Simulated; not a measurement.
# Lattice dynamics of CeH2 (Fm-3m), part 2 of 3

Wanted: phonon frequencies of CeH2 (Fm-3m) and what follows from them.

DFT PBEsol, scalar-relativistic, plane waves, PAW.

So far. Step 5 (The orders compared): The start carried on is the ferromagnetic one. The relaxed cell has a = 5.384 Å (conventional setting).

In doubt: a part-filled 4f shell, where there is one, can sit in one of many states, so energies may not be the lowest and differences between runs may mislead; derivatives with an open 4f shell can jump between states, which bears on forces and vibrations.

### 7. Relaxation

The relaxation is repeated from its end on the same settings, as a check that it has come to rest.

input.yaml

```yaml
crystal:
  lattice:
    - [0.0, 2.6919291296, 2.6919291296]
    - [2.6919291296, 0.0, 2.6919291296]
    - [2.6919291296, 2.6919291296, 0.0]
  atoms:
    - { symbol: Ce, position: [0.0, 0.0, 0.0], spin: 0.64 }
    - { symbol: H, position: [0.25, 0.25, 0.25] }
    - { symbol: H, position: [0.75, 0.75, 0.75] }
kpoints:
  mp_grid: { grid: [14, 14, 14] }
hamiltonian:
  xc: pbesol
scf:
  occupations: { method: gaussian, width: 0.1 }
output:
  forces: true
  stress: true
  eigenvalues: true
  populations: true
magnetization:
  spin_polarized: true
relax:
  adjacent_minimum: "off"
  f_tol: 0.005
  max_steps: 80
  cell: { stress_tol: 0.05 }
```

The run is started by

```console
> dft run input.yaml --threads 4 --pin off --max-ram 14336MiB --backend cpu --events-out ev --progress --plain --runs-dir out
```

Numbers of over 12 decimals in the logs are rounded to 6 here.

Log:

```text
[...]
Crystal: 3 atoms, lattice volume = 39.014 Å³
Basis set: ecut = 420 eV, 749 PW (Γ), exchange–correlation on 54×54×54 points (8 copies of the dense FFT grid, shifted against one another)
Bands: 17, of which v1, the nominal top of the filled ones, is band 7 counted from 1 (6 counted from 0)
Symmetry: 48 space group operations
[...]
- [2.6919291296, 2.6919291296, 0.0]
  atoms:
    - { symbol: Ce, position: [0.0, 0.0, 0.0] }
    - { symbol: H, position: [0.25, 0.25, 0.25] }
    - { symbol: H, position: [0.75, 0.75, 0.75] }
--- Löwdin populations: 3 sites ---
  site symbol       q [e]    m [muB]
     0     Ce     11.7506     0.6968
     1      H      1.1105    -0.0056
     2      H      1.1105    -0.0056
  spilling = 0.002034 (of n_electrons = 14.000000)
[key lines of the parts left out:]
SCF converged after 4 iterations
Magnetization: 0.6893 μB (7.3447 up, 6.6553 down)
Free energy (F): -6517.635758 eV
Fermi energy:    10.962128 eV
P = ⅓ Tr σ = -0.0020 GPa (-0.020 kbar)
```

The job ended after 5.3 s (4 threads of Intel Xeon Platinum 8488C (Sapphire Rapids), shared host; peak memory 0.5 GiB).

Little changed from the start: no atom moved by 0.005 Å and no cell edge by 0.1 %.

This step gave:

* pressure: -0.001971 GPa

In this step the volume went from 13.00 to 13.00 Å³/atom.

### 8. Relaxing to small forces for the phonons

Phonons need a cell at rest on their own settings, so the relaxation is repeated with tight tolerances on forces and stress, using the mesh and the filling of the phonon run that follows.

input.yaml, the sections that differ from step 7:

```yaml
kpoints:
  mp_grid: { grid: [16, 16, 16] }
scf:
  occupations: { method: gaussian, width: 0.15 }
relax:
  adjacent_minimum: "off"
  f_tol: 0.001
  max_steps: 60
  cell: { stress_tol: 0.01 }
# crystal, hamiltonian, output, magnetization: as in step 7
```

Log:

```text
[...]
Crystal: 3 atoms, lattice volume = 39.014 Å³
Basis set: ecut = 420 eV, 749 PW (Γ), exchange–correlation on 54×54×54 points (8 copies of the dense FFT grid, shifted against one another)
Bands: 17, of which v1, the nominal top of the filled ones, is band 7 counted from 1 (6 counted from 0)
Symmetry: 48 space group operations
[...]
- [2.694885, 0, 2.694885]
    - [2.694885, 2.694885, 0]
  atoms:
    - { symbol: Ce, position: [0, 0, 0] }
    - { symbol: H, position: [0.25, 0.25, 0.25] }
    - { symbol: H, position: [0.75, 0.75, 0.75] }
--- Löwdin populations: 3 sites ---
  site symbol       q [e]    m [muB]
     0     Ce     11.7472     0.7341
     1      H      1.1122    -0.0059
     2      H      1.1122    -0.0059
  spilling = 0.002024 (of n_electrons = 14.000000)
[key lines of the parts left out:]
SCF converged after 6 iterations
Magnetization: 0.7262 μB (7.3631 up, 6.6369 down)
Free energy (F): -6517.659952 eV
Fermi energy:    10.918045 eV
P = ⅓ Tr σ = -0.0003 GPa (-0.003 kbar)
```

It took 15 s on 4 threads; peak memory 0.57 GiB.

The steps of the relaxation:

```tsv
step	energy less that of the first step (eV)	largest force component (eV/Å)	pressure (GPa)	volume (Å³)
1	0.0000	0.0000	0.22	39.01
2	0.0003	0.0000	-0.32	39.33
3	0.0000	0.0000	0.00	39.14
4*	-0.0001	0.0000	0.00	39.14
```

Relaxation steps marked * repeat the geometry before them on a plane-wave basis chosen anew for their cell, so energy and pressure can jump there. Relaxation step 2 was tried and not accepted.

Forces are held to the 48 operations that the run works with; a distortion that breaks them can't arise in this run.

```tsv
conventional cell, symmetrised	before	after	change
a (Å)	5.384	5.390	+0.1 %
b (Å)	5.384	5.390	+0.1 %
c (Å)	5.384	5.390	+0.1 %
volume (Å³/atom)	13.00	13.05	+0.3 %
```

Final coordinates:

```cif
data_structure
_symmetry_space_group_name_H-M 'P 1'
_symmetry_Int_Tables_number 1
_cell_length_a 3.8111
_cell_length_b 3.8111
_cell_length_c 3.8111
_cell_angle_alpha 60.000
_cell_angle_beta 60.000
_cell_angle_gamma 60.000
_cell_volume 39.14
loop_
_atom_site_label
_atom_site_type_symbol
_atom_site_fract_x
_atom_site_fract_y
_atom_site_fract_z
_atom_site_occupancy
Ce1 Ce 0.00000 0.00000 0.00000 1
H2 H 0.25000 0.25000 0.25000 1
H3 H 0.75000 0.75000 0.75000 1
```

This step gave:

- magnetization: 0.7262 μB
- absolute magnetization: 0.7410 μB
- site moments: 0.6079, 0.001779, 0.001779 μB
- pressure: -3.45e-4 GPa
- volume per atom: 13.05 Å³

The forces vanish by symmetry and the pressure is 0.000 GPa, within the tolerances set. The cell now holds 13.05 Å³/atom.

### 9. Modes at Γ

The zone centre comes first: it holds the modes that light can see, as far as symmetry allows. No field response is asked, since the mesh shows no gap.

input.yaml, the sections that differ from step 8:

```yaml
crystal:
  lattice:
    - [0.0, 2.694884561, 2.694884561]
    - [2.694884561, 0.0, 2.694884561]
    - [2.694884561, 2.694884561, 0.0]
  atoms:
    - { symbol: Ce, position: [0.0, 0.0, 0.0], spin: 0.67 }
    - { symbol: H, position: [0.25, 0.25, 0.25] }
    - { symbol: H, position: [0.75, 0.75, 0.75] }
output:
  eigenvalues: true
  populations: true
phonons:
  method: dfpt
# kpoints, hamiltonian, scf, magnetization: as in step 8
# relax: removed
```

Log:

```text
[...]
zone centre: on kpoints.mp_grid the ground state, and the responses unless they are solved on pairs of k-points, stand on 349 of the mesh's 4096 k-points, reduced under 8 symmetry operations, with k and −k counted as one. Each operation leaves every solved displacement unchanged or reverses it
[...]
Crystal: 3 atoms, lattice volume = 39.143 Å³
Basis set: ecut = 420 eV, 749 PW (Γ), exchange–correlation on 54×54×54 points (8 copies of the dense FFT grid, shifted against one another)
Bands: 17, of which v1, the nominal top of the filled ones, is band 7 counted from 1 (6 counted from 0)
Symmetry: 48 space group operations
[...]
k-points: 145 of 4096
[...]
Starting moments: Σ|m| = 0.67 μB on 1 of 3 sites
[...]
SCF 1 converged in 12 iterations: F = -6517.659952 eV  dr2 = 1.71e-9
[...]
a single point of the input's cell can leave the moments in the input for a lower state (scf.lower_state_search): this run first made a single point of its cell. This run's own SCFs start from the density of the state that the single point found, with the moments in the input. The single point stayed on the moments in the input.
k-points: 349 of 4096 (irreducible under 8 space group operations, time reversal used)
[...]
Stability of the state it starts from, as read at its close in the collinear treatment: not read negative (Ritz values of 1 − χ₀K, real part plus size of imaginary part, from 0.45 to 0.53, by its mixing steps under the symmetry group of the SCF that read it); its run was given moments
[...]
SCF iter   7: F=-6517.659952 eV  HF=-6517.659952 eV  |F-HF|=0.00e0  |Δ(HF+E_count)|=  9.09e-13  Δρ=3.18e-8 (↑3.18e-8 ↓6.56e-9)  dr2=4.37e-13  dr2_m=7.33e-14  M=0.726 μB ∫|m|=0.741 μB  ethr=1.00e-12  ⟨swp⟩=3.6  Hψ=38385  notcnv=0
SCF 2 converged in 7 iterations: F = -6517.659952 eV  dr2 = 4.37e-13
DFPT response loops at Γ: preconditioner auto → Kerker (q_TF=auto, 2.299 Å⁻¹) (partly filled bands, converged f_vac=0.004); β = 1.00, the filter's whole step (`scf.mixing.beta` (0.30) is not read by the response loops under this deck's `scf.mixing.preconditioner`; to damp them name `kerker` or `kerker_dos`, under which they read `scf.mixing.beta`, and type it under 1.00, their step now; both keys bind the ground state too); Broyden in place of MSR1
SCF converged after 7 iterations
Magnetization: 0.7262 μB (7.3631 up, 6.6369 down)
Absolute magnetization: 0.7410 μB (∫|ρ↑−ρ↓|, with the PAW one-centre terms)
[...]
Per-site moments (μB) at R_I (Å): [(0.607879, 0.962708), (0.00177891, 0.962708), (0.00177891, 0.962708)]
Free energy (F): -6517.659952 eV
[...]
Internal energy: -6517.578046 eV  (E = F + TS)
E sigma→0 (E₀):  -6517.618999 eV
Entropy (-TS):   -0.081907 eV (-27.302 meV/atom)
Fermi energy:    10.918046 eV
[...]
--- Band table (eV; the first three rows and the last of 698) ---
  k-point 0 ↑: bands = [... 3 lower, -6.0794, 4.1893, 8.2787, 11.0610, 11.0610, 11.0610, 11.3426, 11.3426, ... 6 higher]
  k-point 1 ↑: bands = [... 3 lower, -6.0849, 4.2911, 8.1540, 11.0503, 11.0650, 11.0650, 11.2906, 11.2906, ... 6 higher]
  k-point 2 ↑: bands = [... 3 lower, -6.1005, 4.5718, 7.8595, 11.0209, 11.0771, 11.0771, 11.2028, 11.2028, ... 6 higher]
  k-point 348 ↓: bands = [... 3 lower, -6.2328, 7.1106, 7.1106, 10.2162, 11.2592, 11.5269, 11.5269, 11.5920, ... 6 higher]
--- Phonons (Γ-DFPT): 2 representative perturbations + reference, on 349 of 4096 k-points (Σ response iterations 6) ---
  k mesh reduced under 8 symmetry operations, with k and −k counted as one. Each operation leaves every solved displacement unchanged or reverses it
  ASR residual: 2.477e-5 → 0.000e0 eV/Å²; symmetrization residual: 2.702e-7 eV/Å²
  ASR residual per site (eV/Å²): 2.48e-5 1.35e-6 1.35e-6
  Γ frequencies (cm⁻¹): 0.00 0.00 0.00 906.37 906.37 906.37 1006.16 1006.16 1006.16
  non-analytic LO–TO correction: not included (Born effective charges unavailable; polar crystals: no LO–TO splitting at Γ)
--- Löwdin populations: 3 sites ---
  site symbol       q [e]    m [muB]
     0     Ce     11.7472     0.7341
     1      H      1.1122    -0.0059
     2      H      1.1122    -0.0059
  spilling = 0.002024 (of n_electrons = 14.000000)
```

It took 35 s on 4 threads; peak memory 1.4 GiB; 2 min of CPU time.

This step gave:

```yaml
sum_rule_residual_before_enforcement: 2.48e-5 eV/Å²
point_group: m-3m
highest_optical_mode_at_the_zone_centre_no_lo_to_term: 1006 cm⁻¹
lowest_optical_zone_centre_mode: 906.4 cm⁻¹
```

Patterns of degenerate modes are one choice out of their space. Modes at Γ, with each element's share of the kinetic energy:

```tsv
mode	frequency (cm⁻¹)	symmetry	Ce %	H %
1	0.0	acoustic	99	1
2	0.0	acoustic	99	1
3	0.0	acoustic	99	1
4	906.4	T1u	1	99
5	906.4	T1u	1	99
6	906.4	T1u	1	99
7	1006.2	T2g	0	100
8	1006.2	T2g	0	100
9	1006.2	T2g	0	100
```

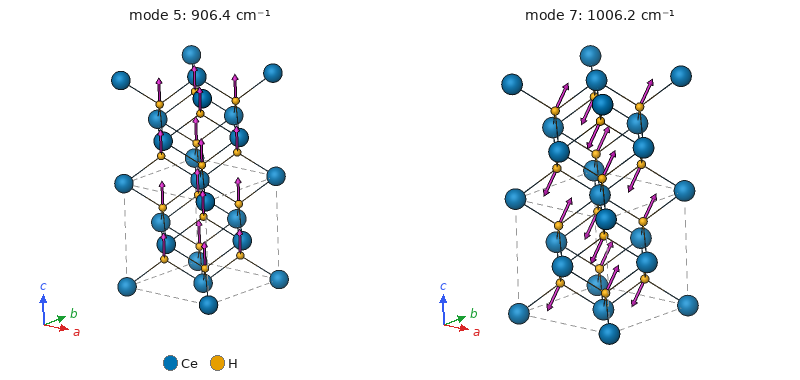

Displacement patterns of modes 5 and 7 at Γ; arrows are exaggerated. 1×1×2 conventional cells are drawn. Some periodic images of atoms are drawn too.

Before it was imposed, the acoustic sum rule was missed by 2.5e-5 eV/Å². Small misses are needed for a sound result but don't prove that mesh and cutoff are converged. The lowest optical mode is real, 906 cm⁻¹.

(Part 2 of 3 ends here.)

[Logs are printed without paths, hosts, clocks, repeated set-up lines and the standing remarks that a program may print on its own settings, such as how far it seeks lower states.]

[Hosts, paths, dates, database ids (printed as entryN), source tags and the programs' standing remarks are cut or masked in the printed files.]
